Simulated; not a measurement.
Ti: single-point calculation (part 1 of 2)

Ti (3 atoms in the cell), computed with DFT PBE, scalar-relativistic, plane waves, PAW, spin-polarised.

The structure derives from a Materials Project entry. Figures and captions count atoms from 1; the log counts them from 0 in places.

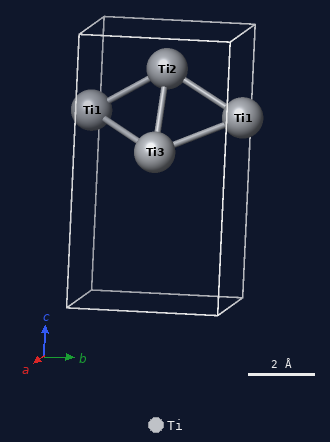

Figure 1. The structure as given in the input (ball-and-stick view of the cell of the calculation, seen slightly off an axis; atoms are numbered from 1 in the order of the input). An atom can appear more than once, as a periodic image.

**Input file**
```yaml
crystal:
  lattice:
    - [0.0, 2.95929, 0.0]
    - [4.801478, 0.0, 0.0]
    - [0.0, -1.479645, -8.274731]
  atoms:
    - { symbol: Ti, position: [0.339968, 0.0, 0.679936], spin: 1.0 }
    - { symbol: Ti, position: [0.425459, 0.5, 0.850918], spin: 1.0 }
    - { symbol: Ti, position: [0.784501, 0.5, 0.569002], spin: 1.0 }
magnetization:
  spin_polarized: true
basis:
  ecutwfc: 420
  fft_grid_basis: typed
kpoints:
  mp_grid: { grid: [12, 8, 12] }
hamiltonian:
  xc: pbe
  pseudopotentials: { kind: paw }
scf:
  occupations: { method: gaussian, width: 0.1 }
output:
  forces: true
  stress: true
  eigenvalues: true
  bader: true
  write_density: true
  volumetric_format: npy
  populations: true
```

Run on 2 threads of Arm Neoverse N1, 98 GiB of memory available, shared host.

Command:
```bash
dft run input.yaml --threads 2 --pin off --max-ram 4096MiB --backend cpu --events-out ev --progress --plain --runs-dir out
```

**The program's output**
```
Engine: dft, aarch64-unknown-linux-gnu
Pseudopotentials: kind: paw
Pseudopotential: Ti, paw, valence charge 12, recommended cutoff 420 eV (normal), Ti.paw
Functional definition: PBE
  parameter kappa = 0.804
  parameter beta = 0.06672455060314922
  exchange = pbe_x(kappa = kappa, mu = beta*pi^2/3)
  correlation = pbe_c(beta = beta)
Crystal: 3 atoms, lattice volume = 117.575 Å³
Basis set: ecut = 420 eV, 2291 PW (Γ), exchange–correlation on 40×72×120 points (8 copies of the dense FFT grid, shifted against one another)
Bands: 24, of which v1, the nominal top of the filled ones, is band 18 counted from 1 (17 counted from 0)
Symmetry: 4 space group operations
Space group: Amm2 (ITA 38), of the structure as read, at distance tolerance 4.9e-5 Å
Magnetic group: BNS 38.187 (UNI 285), of the structure as read, at distance tolerance 4.9e-5 Å
k-points: 215 of 1152 (time reversal used)
Non-local potential: Ti, projectors of the file, l = 0: 3, l = 1: 2, l = 2: 3, l = 3: 1
PAW form: soft (Blöchl's): semilocal exchange-correlation on the pseudo side does not see the compensation charge
PAW one-centre angular grid: Ti, 590 points (default); XC on 64 Gauss nodes
Initial density: superposition of atomic densities (neutral atoms: chi_scale 0, normalization atom)
Starting moments: Σ|m| = 3 μB on 3 of 3 sites
Initial wavefunctions: pseudopotential atomic-orbital guess
Functional: x = pbe(κ = 0.804, μ = 0.2195149727645171), c = pbe(β = 0.06672455060314922)
```

Run time: the run behind this (3 atoms in its input) needed 7.8 min (wall time) on 2 threads of Arm Neoverse N1. The machine was shared, and the program was a development build.
